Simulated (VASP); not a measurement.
# Density of states of BaFeO₃ by spin

BaFeO₃ in the cubic space group Pm3̄m; a = 3.936 Å. A PBEsol+U calculation with U = 3 eV on Fe d in VASP (10 × 10 × 10 k-points). The cell was relaxed with PBEsol+U. Zero is the Fermi level. The minority spin is drawn downwards.

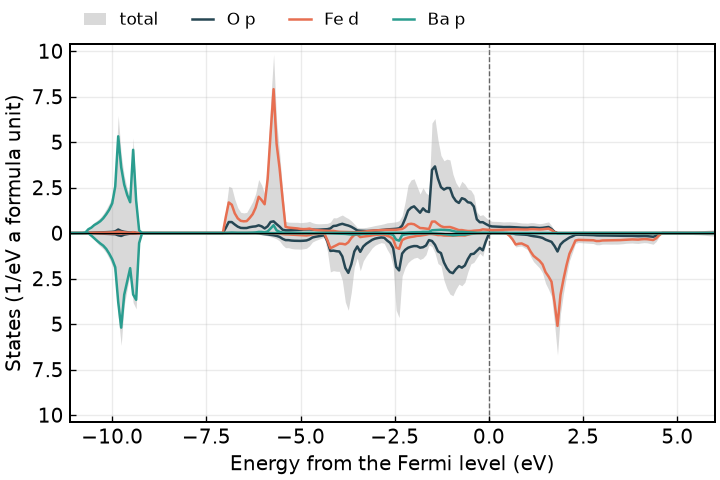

The two spins differ by 4.00 electrons a formula unit: a spin moment of 4.00 μB. Centres of the Fe d states: −4.7 eV for the majority spin and 0.8 eV for the minority spin, so exchange and U together split them by 5.5 eV. Of the few simple magnetic orders tried, parallel moments have the lowest energy. That alone doesn't make BaFeO₃ a ferromagnet, since spirals and orders with longer periods weren't among them. The curves by orbital count only what lies inside spheres round the atoms.

The run (VASP, SCF and DOS, PBEsol+U, spin-polarised, BaFeO3, 5 atoms, k-mesh 10×10×10, cutoff 520 eV) took 21 s on 8 MPI ranks of Intel Xeon 6975P-C (Granite Rapids), shared host.
